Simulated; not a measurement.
**Co3Sn2S2 (R-3m): equation of state**

Aim: the bulk modulus of Co3Sn2S2 (R-3m) from energies at several volumes around the relaxed one, with shape and atoms relaxed at each.

Program: an electronic-structure code. Level of theory: DFT PBE, scalar-relativistic, plane waves, PAW. These are calculated values, not measurements.

Spin polarisation is switched off on purpose; where the compound carries moments, volume, stiffness and gap are then not the real material's.

### 1 The starting structure

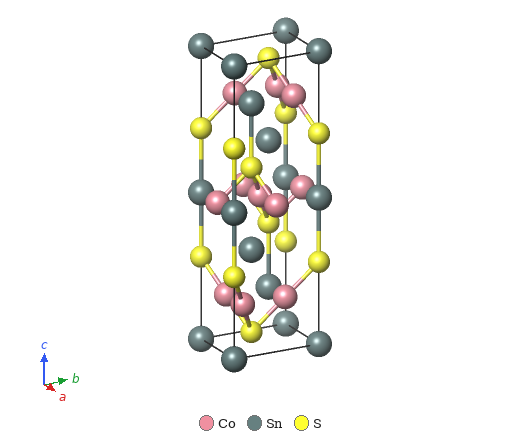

The starting structure, seen slightly off an axis (cobalt pink, tin teal, sulfur yellow). Atoms on the faces are drawn again on the opposite ones. The cell drawn here is the conventional one.

Coordinates:

```cif
data_structure
_symmetry_space_group_name_H-M 'R-3m:H'
_symmetry_Int_Tables_number 166
_cell_length_a 5.3808
_cell_length_b 5.3808
_cell_length_c 13.1724
_cell_angle_alpha 90.000
_cell_angle_beta 90.000
_cell_angle_gamma 120.000
_cell_volume 330.28
loop_
_atom_site_label
_atom_site_type_symbol
_atom_site_symmetry_multiplicity
_atom_site_Wyckoff_symbol
_atom_site_fract_x
_atom_site_fract_y
_atom_site_fract_z
_atom_site_occupancy
Co1 Co 9 d 0.16667 0.33333 0.83333 1
Sn1 Sn 3 b 0.33333 0.66667 0.16667 1
Sn2 Sn 3 a 0.00000 0.00000 0.00000 1
S1 S 6 c 0.33333 0.66667 0.94725 1
```

An earlier run at PBE left this cell at 15.728 Å³/atom and -0.02 GPa (8×8×8 mesh).

Volume factors to run: 0.980, 1.020, 0.960, 1.040.

### 2 Volume × 0.980

The input, input.yaml:

```yaml
crystal:
  lattice:
    - [2.6723392392, 1.5428757791, 4.3613228412]
    - [-2.6723392392, 1.5428757791, 4.3613228412]
    - [0.0, -3.0857515583, 4.3613228412]
  atoms:
    - { symbol: Co, position: [0.0, 0.0, 0.5] }
    - { symbol: Co, position: [0.5, 0.0, 0.0] }
    - { symbol: Co, position: [0.0, 0.5, 0.0] }
    - { symbol: Sn, position: [0.5, 0.5, 0.5] }
    - { symbol: Sn, position: [0.0, 0.0, 0.0] }
    - { symbol: S, position: [0.2805854897, 0.2805854897, 0.2805854897] }
    - { symbol: S, position: [0.7194145103, 0.7194145103, 0.7194145103] }
basis:
  ecutwfc: 420
  ecutrho_ratio: 4
kpoints:
  mp_grid: { grid: [8, 8, 8] }
hamiltonian:
  xc: pbe
scf:
  occupations: { method: gaussian, width: 0.05 }
output:
  forces: true
  stress: true
  eigenvalues: true
relax:
  f_tol: 0.01
  max_steps: 40
  cell: { stress_tol: 0.1, fix: [volume] }
```

The run is started by

```console
$ dft run input.yaml --threads 1 --pin off --max-ram 2560MiB --backend cpu --events-out ev --progress --plain --runs-dir out
```

Log:

```text
Warning: RAYON_NUM_THREADS=1 ignored (pool sized by the plan → 1); use --threads N
Engine: dft, x86_64-unknown-linux-gnu
Pseudopotentials: kind: paw
Pseudopotential: Co, paw, valence charge 17, recommended cutoff 420 eV (normal), Co.paw
Pseudopotential: Sn, paw, valence charge 14, recommended cutoff 420 eV (normal), Sn.paw
Pseudopotential: S, paw, valence charge 6, recommended cutoff 420 eV (normal), S.paw
Functional definition: PBE
  parameter kappa = 0.804
  parameter beta = 0.06672455060314922
  exchange = pbe_x(kappa = kappa, mu = beta*pi^2/3)
  correlation = pbe_c(beta = beta)
Crystal: 7 atoms, lattice volume = 107.893 Å³
Basis set: ecut = 420 eV, 2085 PW (Γ), exchange–correlation on 72×72×72 points (8 copies of the dense FFT grid, shifted against one another)
Bands: 55, of which v1, the nominal top of the filled ones, is band 46 counted from 1 (45 counted from 0)
Symmetry: 12 space group operations
Space group: R-3m (ITA 166), of the structure as read, at distance tolerance 4.8e-5 Å
k-points: 65 of 512
Non-local potential: Co, projectors of the file, l = 0: 3, l = 1: 2, l = 2: 3, l = 3: 1
Non-local potential: Sn, projectors of the file, l = 0: 2, l = 1: 2, l = 2: 2, l = 3: 2
Non-local potential: S, projectors of the file, l = 0: 2, l = 1: 2, l = 2: 2
PAW form: soft (Blöchl's): semilocal exchange-correlation on the pseudo side does not see the compensation charge
PAW one-centre angular grid: Co, 590 points (default); XC on 64 Gauss nodes
PAW one-centre angular grid: Sn, 590 points (default); XC on 64 Gauss nodes
PAW one-centre angular grid: S, 110 points (default); XC on 64 Gauss nodes
Initial density: superposition of atomic densities (neutral atoms: chi_scale 0, normalization atom), corrected by the library's trained network
Initial wavefunctions: pseudopotential atomic-orbital guess
Functional: x = pbe(κ = 0.804, μ = 0.2195149727645171), c = pbe(β = 0.06672455060314922)
SCF iter   1: F=—  HF=-29233.340156 eV  |F-HF|=—  |Δ(HF+E_count)|=         —  Δρ=4.13e-3  dr2=6.81e-3  ethr=1.77e-3  ⟨swp⟩=6.6  Hψ=13631  notcnv=0  defer=5
preconditioner: auto → Kerker (q_TF=auto, 2.652 Å⁻¹)  [metal: Δε(μ)=0.007 eV  Ē_g=12.308 eV  σ=0.050 eV  W_gap=0.08  n_scr=26 (ndim 8)  ℏωp=29.3 eV  f_vac=0.000  D(μ)=7.70/eV (n_scr^D=64)]
SCF iter   2: F=—  HF=-29233.337111 eV  |F-HF|=—  |Δ(HF+E_count)|=   3.04e-3  Δρ=1.97e-3  dr2=2.78e-3  ethr=7.48e-6  ⟨swp⟩=2.0  Hψ=5771  notcnv=0  defer=75
SCF iter   3: F=—  HF=-29233.337145 eV  |F-HF|=—  |Δ(HF+E_count)|=   3.43e-5  Δρ=5.55e-4  dr2=4.32e-4  ethr=3.05e-6  ⟨swp⟩=2.0  Hψ=4620  notcnv=0  defer=75
SCF iter   4: F=—  HF=-29233.337084 eV  |F-HF|=—  |Δ(HF+E_count)|=   6.12e-5  Δρ=1.96e-4  dr2=8.92e-5  ethr=4.75e-7  ⟨swp⟩=2.1  Hψ=4652  notcnv=0  defer=75
SCF iter   5: F=—  HF=-29233.337044 eV  |F-HF|=—  |Δ(HF+E_count)|=   3.98e-5  Δρ=1.27e-4  dr2=2.37e-5  ethr=9.80e-8  ⟨swp⟩=2.0  Hψ=4717  notcnv=0  defer=75
SCF iter   6: F=—  HF=-29233.337040 eV  |F-HF|=—  |Δ(HF+E_count)|=   4.02e-6  Δρ=2.56e-5  dr2=6.42e-7  ethr=2.60e-8  ⟨swp⟩=2.3  Hψ=4415  notcnv=0  defer=75
SCF iter   7: F=—  HF=-29233.337040 eV  |F-HF|=—  |Δ(HF+E_count)|=   8.91e-8  Δρ=1.54e-5  dr2=1.55e-7  ethr=7.05e-10  ⟨swp⟩=2.0  Hψ=6392  notcnv=0  defer=75
SCF iter   8: F=-29233.337040 eV  HF=-29233.337040 eV  |F-HF|=1.70e-8  |Δ(HF+E_count)|=   4.56e-9  Δρ=7.07e-6  dr2=2.50e-8  ethr=1.10e-10  ⟨swp⟩=8.8  Hψ=14938  notcnv=0
SCF 1 converged in 8 iterations: F = -29233.337040 eV  dr2 = 2.50e-8
relax step   1: F+E_penalty+E_count = -29233.33704001 eV  Δ(F+E_penalty+E_count) = +0.000e0 eV  max|allowed force component| = 2.528e-1 eV/Å  Δτ_max = 0.0000 Å  P = +2.656 GPa  Ω = 107.893 Å³  fix = [volume]  reactions: volume +2.656 GPa  (8 SCF iters, dr2 threshold 1.00e-7 eV, accepted)
Initial density: handed on by an earlier stage of this run
Initial wavefunctions: those handed on with the density
iter 1 solved again at ethr=1.77e-7 eV; its pass at ethr=3.10e-3 eV (dr2=1.61e-4 eV) is discarded
SCF iter   1: F=—  HF=-29233.339814 eV  |F-HF|=—  |Δ(HF+E_count)|=         —  Δρ=4.77e-4  dr2=1.71e-4  ethr=1.77e-7  ⟨swp⟩=2.1  Hψ=15232  notcnv=0
preconditioner: auto → Kerker (q_TF=auto, 2.652 Å⁻¹)  [metal: Δε(μ)=0.004 eV  Ē_g=12.302 eV  σ=0.050 eV  W_gap=0.04  n_scr=26 (ndim 8)  ℏωp=29.3 eV  f_vac=0.000  D(μ)=8.10/eV (n_scr^D=88)]
SCF iter   2: F=—  HF=-29233.339770 eV  |F-HF|=—  |Δ(HF+E_count)|=   4.38e-5  Δρ=2.79e-4  dr2=6.87e-5  ethr=1.77e-7  ⟨swp⟩=1.0  Hψ=3575  notcnv=0
SCF iter   3: F=—  HF=-29233.339755 eV  |F-HF|=—  |Δ(HF+E_count)|=   1.51e-5  Δρ=6.22e-5  dr2=4.55e-6  ethr=7.54e-8  ⟨swp⟩=2.1  Hψ=4433  notcnv=0
iter 4 did not close the SCF: its close was put off for the readings that it lacked (scf_convergence_deferred on its scf_iter line)
SCF iter   4: F=-29233.339754 eV  HF=-29233.339754 eV  |F-HF|=4.65e-7  |Δ(HF+E_count)|=   1.12e-6  Δρ=2.29e-5  dr2=6.68e-7  ethr=5.00e-9  ⟨swp⟩=2.4  Hψ=5094  notcnv=0
iter 5 did not close the SCF: its close was put off for the readings that it lacked (scf_convergence_deferred on its scf_iter line)
SCF iter   5: F=-29233.339754 eV  HF=-29233.339754 eV  |F-HF|=9.52e-8  |Δ(HF+E_count)|=   1.43e-7  Δρ=8.31e-6  dr2=1.22e-7  ethr=7.34e-10  ⟨swp⟩=2.2  Hψ=5127  notcnv=0
SCF iter   6: F=-29233.339754 eV  HF=-29233.339754 eV  |F-HF|=1.43e-8  |Δ(HF+E_count)|=   4.18e-8  Δρ=3.56e-6  dr2=1.49e-8  ethr=1.34e-10  ⟨swp⟩=2.0  Hψ=11817  notcnv=0
SCF 2 converged in 6 iterations: F = -29233.339754 eV  dr2 = 1.49e-8
relax step   2: F+E_penalty+E_count = -29233.33975385 eV  Δ(F+E_penalty+E_count) = -2.714e-3 eV  max|allowed force component| = 8.467e-2 eV/Å  Δτ_max = 0.0087 Å  P = +2.342 GPa  Ω = 107.893 Å³  energy of the carried Pulay correction = +2.533e-15 eV  fix = [volume]  reactions: volume +2.342 GPa  (6 SCF iters, dr2 threshold 7.00e-7 eV, accepted)
iter 1 solved again at ethr=4.93e-8 eV; its pass at ethr=3.10e-3 eV (dr2=4.48e-5 eV) is discarded
SCF iter   1: F=—  HF=-29233.340293 eV  |F-HF|=—  |Δ(HF+E_count)|=         —  Δρ=2.78e-4  dr2=5.81e-5  ethr=4.93e-8  ⟨swp⟩=3.1  Hψ=16160  notcnv=0
preconditioner: auto → Kerker (q_TF=auto, 2.652 Å⁻¹)  [metal: Δε(μ)=0.001 eV  Ē_g=12.295 eV  σ=0.050 eV  W_gap=0.02  n_scr=26 (ndim 8)  ℏωp=29.3 eV  f_vac=0.000  D(μ)=8.10/eV (n_scr^D=88)]
SCF iter   2: F=—  HF=-29233.340268 eV  |F-HF|=—  |Δ(HF+E_count)|=   2.57e-5  Δρ=1.59e-4  dr2=2.41e-5  ethr=4.93e-8  ⟨swp⟩=1.0  Hψ=3575  notcnv=0
SCF iter   3: F=—  HF=-29233.340261 eV  |F-HF|=—  |Δ(HF+E_count)|=   6.62e-6  Δρ=3.36e-5  dr2=1.40e-6  ethr=2.64e-8  ⟨swp⟩=2.3  Hψ=4565  notcnv=0
iter 4 did not close the SCF: its close was put off for the readings that it lacked (scf_convergence_deferred on its scf_iter line)
SCF iter   4: F=-29233.340260 eV  HF=-29233.340261 eV  |F-HF|=1.82e-7  |Δ(HF+E_count)|=   3.51e-7  Δρ=1.38e-5  dr2=2.34e-7  ethr=1.54e-9  ⟨swp⟩=2.3  Hψ=4566  notcnv=0
iter 5 did not close the SCF: its close was put off for the readings that it lacked (scf_convergence_deferred on its scf_iter line)
SCF iter   5: F=-29233.340261 eV  HF=-29233.340261 eV  |F-HF|=2.18e-8  |Δ(HF+E_count)|=   5.30e-8  Δρ=4.11e-6  dr2=2.79e-8  ethr=2.58e-10  ⟨swp⟩=2.4  Hψ=4799  notcnv=0
SCF iter   6: F=-29233.340261 eV  HF=-29233.340261 eV  |F-HF|=3.82e-9  |Δ(HF+E_count)|=   8.15e-9  Δρ=2.23e-6  dr2=4.26e-9  ethr=3.07e-11  ⟨swp⟩=2.0  Hψ=10865  notcnv=0
SCF 3 converged in 6 iterations: F = -29233.340261 eV  dr2 = 4.26e-9
relax step   3: F+E_penalty+E_count = -29233.34026052 eV  Δ(F+E_penalty+E_count) = -5.067e-4 eV  max|allowed force component| = 4.247e-3 eV/Å  Δτ_max = 0.0038 Å  P = +2.184 GPa  Ω = 107.893 Å³  energy of the carried Pulay correction = +3.897e-17 eV  fix = [volume]  reactions: volume +2.184 GPa  (6 SCF iters, dr2 threshold 4.48e-7 eV, accepted)
Initial wavefunctions: pseudopotential atomic-orbital guess (no wavefunctions were taken with the density)
iter 1 solved again at ethr=2.99e-7 eV; its pass at ethr=3.10e-3 eV (dr2=2.72e-4 eV) is discarded
SCF iter   1: F=—  HF=-29233.340274 eV  |F-HF|=—  |Δ(HF+E_count)|=         —  Δρ=3.27e-6  dr2=6.96e-9  ethr=2.99e-7  ⟨swp⟩=3.0  Hψ=22740  notcnv=0
eigensolver tolerance schedule: the retry pair's looser diagonalisation over-reported the residual by 39100.57 of it (diagonalisation noise at an unbounded share of the residual, at the tolerance the schedule requests for it); recorded, not acted on — ethr = c·dr2/N_el stays at c = 1.0e-1
preconditioner: auto → Kerker (q_TF=auto, 2.652 Å⁻¹)  [metal: Δε(μ)=0.002 eV  Ē_g=12.295 eV  σ=0.050 eV  W_gap=0.02  n_scr=26 (ndim 8)  ℏωp=29.3 eV  f_vac=0.000  D(μ)=8.10/eV (n_scr^D=88)]
SCF iter   2: F=—  HF=-29233.340261 eV  |F-HF|=—  |Δ(HF+E_count)|=   1.37e-5  Δρ=1.36e-6  dr2=1.74e-9  ethr=7.65e-12  ⟨swp⟩=3.3  Hψ=9131  notcnv=0
SCF iter   3: F=—  HF=-29233.340261 eV  |F-HF|=—  |Δ(HF+E_count)|=  4.00e-10  Δρ=8.34e-7  dr2=9.19e-10  ethr=1.91e-12  ⟨swp⟩=2.0  Hψ=4225  notcnv=0
iter 4 did not close the SCF: its close was put off for the readings that it lacked (scf_convergence_deferred on its scf_iter line)
SCF iter   4: F=-29233.340261 eV  HF=-29233.340261 eV  |F-HF|=1.02e-10  |Δ(HF+E_count)|=  2.04e-10  Δρ=3.03e-7  dr2=1.22e-10  ethr=1.01e-12  ⟨swp⟩=2.0  Hψ=5211  notcnv=0
iter 5 did not close the SCF: its close was put off for the readings that it lacked (scf_convergence_deferred on its scf_iter line)
SCF iter   5: F=-29233.340261 eV  HF=-29233.340261 eV  |F-HF|=2.18e-11  |Δ(HF+E_count)|=  3.27e-11  Δρ=2.20e-7  dr2=3.58e-11  ethr=1.00e-12  ⟨swp⟩=1.0  Hψ=3575  notcnv=0
iter 6 did not close the SCF: its close was put off for the readings that it lacked (scf_convergence_deferred on its scf_iter line)
SCF iter   6: F=-29233.340261 eV  HF=-29233.340261 eV  |F-HF|=1.09e-11  |Δ(HF+E_count)|=  3.64e-12  Δρ=8.04e-8  dr2=3.02e-12  ethr=1.00e-12  ⟨swp⟩=1.0  Hψ=3575  notcnv=0
iter 7 did not close the SCF: its close was put off for the readings that it lacked (scf_convergence_deferred on its scf_iter line)
SCF iter   7: F=-29233.340261 eV  HF=-29233.340261 eV  |F-HF|=1.09e-11  |Δ(HF+E_count)|=  3.64e-12  Δρ=3.21e-8  dr2=6.16e-13  ethr=1.00e-12  ⟨swp⟩=1.0  Hψ=3575  notcnv=0
SCF iter   8: F=-29233.340261 eV  HF=-29233.340261 eV  |F-HF|=3.64e-12  |Δ(HF+E_count)|=    0.00e0  Δρ=7.88e-9  dr2=4.01e-14  ethr=1.00e-12  ⟨swp⟩=1.6  Hψ=7710  notcnv=0
SCF 4 converged in 8 iterations: F = -29233.340261 eV  dr2 = 4.01e-14
relax step   4: F+E_penalty+E_count = -29233.34026073 eV  Δ(F+E_penalty+E_count) = -2.080e-7 eV  max|allowed force component| = 4.244e-3 eV/Å  Δτ_max = 0.0000 Å  P = +2.184 GPa  Ω = 107.893 Å³  fix = [volume]  reactions: volume +2.184 GPa  stress off target by 6.68e-2 GPa on what of the cell is left free  SCF on the basis re-selected at this cell (its energy is not comparable with the rows above)  (8 SCF iters)
basis re-selected at this cell: Δ(F+E_penalty+E_count) = -2.080e-7 eV, ΔP = -0.000 GPa vs the last step (what re-selecting the basis moved, of the pressure what is left beyond the Pulay correction that the steps carried, after the strain that the cell walked since its last selection, with what the two solves' SCF thresholds leave and, on support functions, any second-order correction that the steps lacked; it is no measure of the basis error at this ecutwfc). This SCF's stress stands 6.68e-2 GPa from its target on what of the cell is left free (relax.cell.stress_tol is 1.00e-1 GPa) and its largest allowed force component is 4.24e-3 eV/Å (relax.f_tol is 1.00e-2 eV/Å): within both
SCF converged after 8 iterations
Free energy (F): -29233.340261 eV
Harris-Foulkes:  -29233.340261 eV  (|F-HF|=3.64e-12)
Internal energy: -29233.330134 eV  (E = F + TS)
E sigma→0 (E₀):  -29233.335198 eV
Entropy (-TS):   -0.010126 eV (-1.447 meV/atom)
Fermi energy:    14.298845 eV
--- Per-component energies (eV) ---
  E_band       = -951.368839
  E_kinetic    = 1961.530872
  E_local      = -13384.352529  (includes V_loc(G=0)·N_el)
  E_nonlocal   = 1367.964996
  E_hartree    = 6148.850057
  E_xc         = -1438.745730
  E_vxc        = -986.565901  (∫ρ·V_xc dr)
  E_paw        = -14031.214857  (= ΣΔE_a)
  E_vpaw       = -2207.646652  (= ΣTr[D̂ρ^β])
  E_aug_tail   = 0.000276  (compensation charges beyond the density's cutoff)
  E_ewald      = -9857.363220
  E_smearing   = -0.010126  (= −TS)
  E_closure    = 0.000000  (closes the sum)
  Σ components = -29233.340261   (vs F -29233.340261, Δ=0.00e0)
--- Forces (eV/Å), atoms counted from 1 ---
  atom   1  Co     0.00000000     0.00000000     0.00000000
  atom   2  Co     0.00000000     0.00000000     0.00000000
  atom   3  Co     0.00000000     0.00000000    -0.00000000
  atom   4  Sn    -0.00000000    -0.00000000    -0.00000000
  atom   5  Sn     0.00000000     0.00000000    -0.00000000
  atom   6  S      0.00000000    -0.00000000     0.00424420
  atom   7  S      0.00000000     0.00000000    -0.00424420
  max |Σ_I F_I| component: 4.63e-18 eV/Å
--- Stress (GPa, compression-positive) ---
        2.150826       0.000000       0.000000
        0.000000       2.150826      -0.000000
        0.000000      -0.000000       2.250954
  P = ⅓ Tr σ = 2.1842 GPa (21.842 kbar)
--- Band table (eV; the first three rows and the last of 65) ---
  k-point 0: bands = ["-80.5883", "-80.5768", "-80.5768", "-44.3001", "-44.2337", "-44.2337", "-43.7906", "-43.7514", "-43.7514", "-43.7029", "-43.7029", "-43.6731", "-7.4789", "-7.4789", "-7.4405", "-7.4072", "-7.4072", "-7.3530", "-7.3407", "-7.3407", "-7.2622", "-7.2622", "-1.0348", "0.8667", "5.7332", "7.5432", "8.0251", "8.1478", "8.1478", "9.3653", "10.2139", "10.2139", "11.4498", "11.5625", "11.5625", "11.6604", "11.6604", "12.1009", "12.4616", "12.4616", "12.9130", "12.9130", "13.3509", "13.4543", "13.4543", "14.2503", "14.4681", "14.4681", "14.5570", "15.0481", "17.6542", "17.6542", "18.1725", "18.1725", "18.4205"]
  k-point 1: bands = ["-80.5879", "-80.5772", "-80.5768", "-44.2978", "-44.2358", "-44.2336", "-43.7891", "-43.7520", "-43.7503", "-43.7043", "-43.7027", "-43.6745", "-7.4783", "-7.4779", "-7.4392", "-7.4052", "-7.4046", "-7.3530", "-7.3422", "-7.3420", "-7.2627", "-7.2618", "-0.9631", "0.8008", "5.7007", "7.3256", "8.0022", "8.1686", "8.1800", "9.3682", "10.0485", "10.3437", "11.3152", "11.4318", "11.4675", "11.7265", "11.7838", "12.2253", "12.4774", "12.5354", "12.9539", "13.0221", "13.3448", "13.4827", "13.4860", "14.2891", "14.4653", "14.5315", "14.8865", "15.1477", "17.3304", "17.4536", "18.1210", "18.6081", "18.7605"]
  k-point 2: bands = ["-80.5869", "-80.5783", "-80.5769", "-44.2912", "-44.2416", "-44.2334", "-43.7849", "-43.7539", "-43.7476", "-43.7075", "-43.7021", "-43.6781", "-7.4768", "-7.4755", "-7.4361", "-7.3998", "-7.3978", "-7.3530", "-7.3467", "-7.3459", "-7.2640", "-7.2607", "-0.7564", "0.6077", "5.6324", "6.7544", "7.9702", "8.2445", "8.5607", "9.2657", "9.6497", "10.4816", "11.1461", "11.3096", "11.3834", "11.6921", "11.9341", "12.4050", "12.5744", "12.6621", "13.0448", "13.2186", "13.3158", "13.4910", "13.5576", "14.3926", "14.4421", "14.7501", "15.2493", "15.8730", "16.9448", "17.1658", "17.9976", "19.4714", "19.6405"]
  k-point 64: bands = ["-80.5884", "-80.5769", "-80.5769", "-44.3002", "-44.2337", "-44.2337", "-43.7909", "-43.7515", "-43.7515", "-43.7029", "-43.7029", "-43.6731", "-7.4714", "-7.4714", "-7.4377", "-7.3806", "-7.3806", "-7.3547", "-7.3547", "-7.3502", "-7.2699", "-7.2699", "-0.1534", "0.0584", "5.0038", "6.4892", "8.4271", "8.4271", "9.0084", "9.0084", "9.4172", "10.1273", "10.4129", "11.2944", "11.2944", "11.7281", "11.7281", "12.1409", "12.9729", "12.9729", "13.3207", "13.4165", "13.4165", "13.8570", "13.8570", "14.2486", "14.7003", "14.7003", "15.8447", "16.8494", "17.8328", "17.8328", "18.2866", "20.4037", "20.4037"]
--- Relaxed structure (3 steps of the walk, 3 accepted, 1 SCFs on fresh bases) ---
  F+E_penalty+E_count = -29233.34026073 eV   max|allowed force component| = 4.244e-3 eV/Å   (the final SCF, on the basis selected at the relaxed cell)
  cell:  # Å, volume = 107.8927 Å³
    - [2.6720429942402184, 1.5427047419941737, 4.3622899600673675]
    - [-2.6720429942402184, 1.5427047419941737, 4.3622899600673675]
    - [-6.061533477252806e-35, -3.085409484038358, 4.36228996004968]
  atoms:
    - { symbol: Co, position: [0.0, 0.0, 0.49999999999999994] }
    - { symbol: Co, position: [0.5, 2.7755575615628914e-17, -2.7755575615628914e-17] }
    - { symbol: Co, position: [2.7755575615628914e-17, 0.5, -2.7755575615628914e-17] }
    - { symbol: Sn, position: [0.5, 0.5, 0.5] }
    - { symbol: Sn, position: [-1.420541705176833e-20, -1.4205417051768338e-20, -1.4205417051538147e-20] }
    - { symbol: S, position: [0.2815375357285172, 0.2815375357285172, 0.2815375357285172] }
    - { symbol: S, position: [0.7184624642714827, 0.7184624642714827, 0.7184624642714827] }
```

Run time: 46 s. Hardware: 1 thread of AMD EPYC 9R14 (Zen 4), shared host; peak memory 0.65 GiB.

Relaxation path:

```csv
step,energy from step 1 (meV/atom),largest force component (eV/Å),pressure (GPa),volume (Å³/atom)
1,0.0,0.253,2.66,15.413
2,-0.4,0.085,2.34,15.413
3,-0.5,0.004,2.18,15.413
4,-0.5,0.004,2.18,15.413
```

Step 1 is the start. Step 4 repeats the geometry before it on a plane-wave basis chosen anew for the final cell, which leaves the energy as it was. The run keeps the 12 symmetry operations that it found, so it can't reach a distortion that breaks them.

Result: volume 15.413 Å³/atom, pressure 2.18 GPa, metallic.

(Continued in part 2 of 4.)
